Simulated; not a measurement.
# Pb: valence photoemission at five photon energies

Lead (Pb) (space group Fm3̄m, No. 225); a = 4.950 Å. A PBEsol calculation by the program (a plane-wave cutoff of 420 eV and 14 × 14 × 14 k-points); the density of states was taken on 20 × 20 × 20 k-points. Each shell's density of states is weighted with its atomic cross section and its angular factor (unpolarised light, analyser at 60°) and broadened (Gaussian of 0.2 eV, Lorentzian of 0.05 eV growing by 0.08 eV per eV of depth).

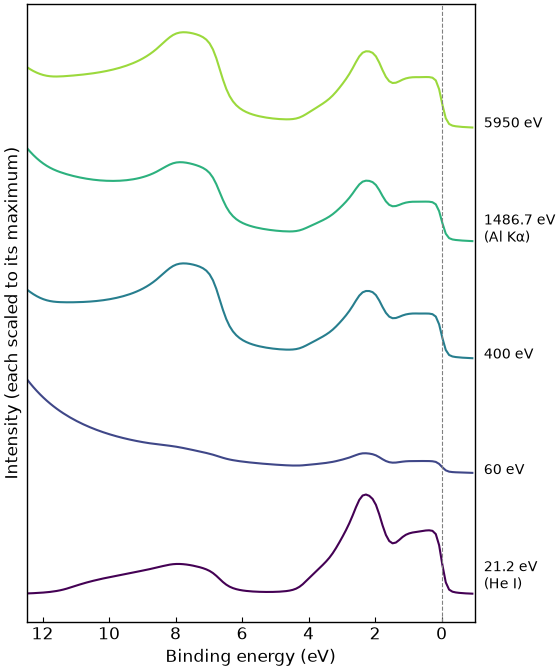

Shares of the plotted intensity:

| photon energy | Pb 5d (%) | Pb 6p (%) | Pb 6s (%) |
| --- | --- | --- | --- |
| 21.2 eV (He I) | 0 | 80 | 20 |
| 60 eV | 87 | 10 | 3 |
| 400 eV | 36 | 23 | 42 |
| 1486.7 eV (Al Kα) | 49 | 20 | 30 |
| 5950 eV | 31 | 27 | 42 |

The strongest peak in the plot lies at 2.3 eV for 21.2 eV photons and at 7.9 eV for 1486.7 eV photons. Pb 5d gives 0 % of the plotted intensity at 21.2 eV and 31 % at 5950 eV. The share of Pb 6p dips to 10 % at 60 eV. Another strong line lies outside the plot: Pb 5d at 16.9 eV (with 60, 400, 1486.7 and 5950 eV photons). Measured levels of such inner shells lie deeper. Spin–orbit coupling, left out here, splits the Pb 5d line. With the lifetime broadening chosen here, its tail reaches into the plot and counts in the shares.

Kohn–Sham levels stand in for ionisation energies here, which is an approximation. Spin–orbit coupling is left out. It splits the 6p states of Pb by over 1 eV, so the real states there look different. The Pb 5d level splits in two as well.

The run (SCF, fields at the nuclei and DOS, PBEsol, Pb, 1 atom, k-mesh 14×14×14, cutoff 420 eV, dense mesh 20×20×20) took 4.2 s on 2 threads of Arm Neoverse V2, shared host.
